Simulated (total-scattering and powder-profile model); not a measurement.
# A simulated diffractometer scan of FeSb

FeSb, hexagonal, space group P6₃/mmc (No. 194); a = 4.060 Å and c = 5.130 Å. The scan is simulated, not measured: kinematic lines for Cu Kα₁ and Kα₂ radiation, an instrument's peak width, crystallites of 25 nm and a microstrain of 0.02 %, a background and counting noise; each point is the mean of 13 steps.

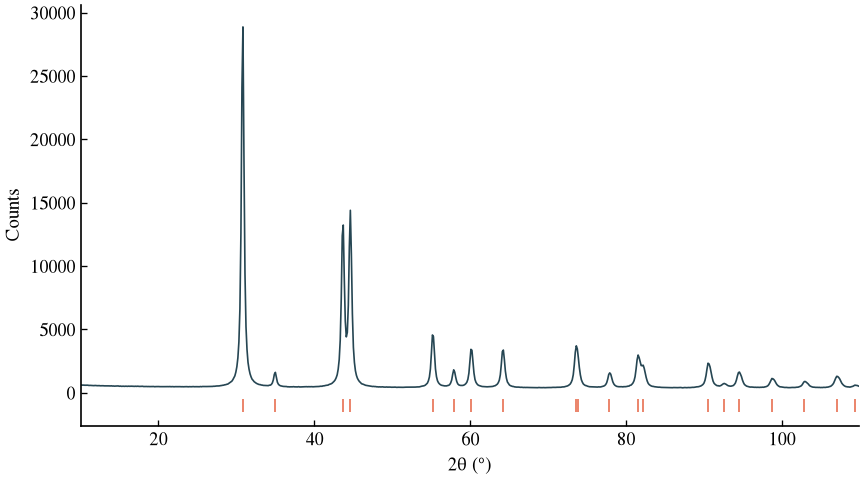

The ticks mark the lines that reach 0.4 % of the strongest. Of the 18 that reach 3 % of the strongest, 16 form maxima of their own and two merge with neighbours. The highest peak, at 30.83°, is (101) with d = 2.900 Å. Kα₂ sets a second peak of half the height beside each line, 0.39° higher for (311) at 107.0°, where a line is 0.67° wide, so that the two merge.
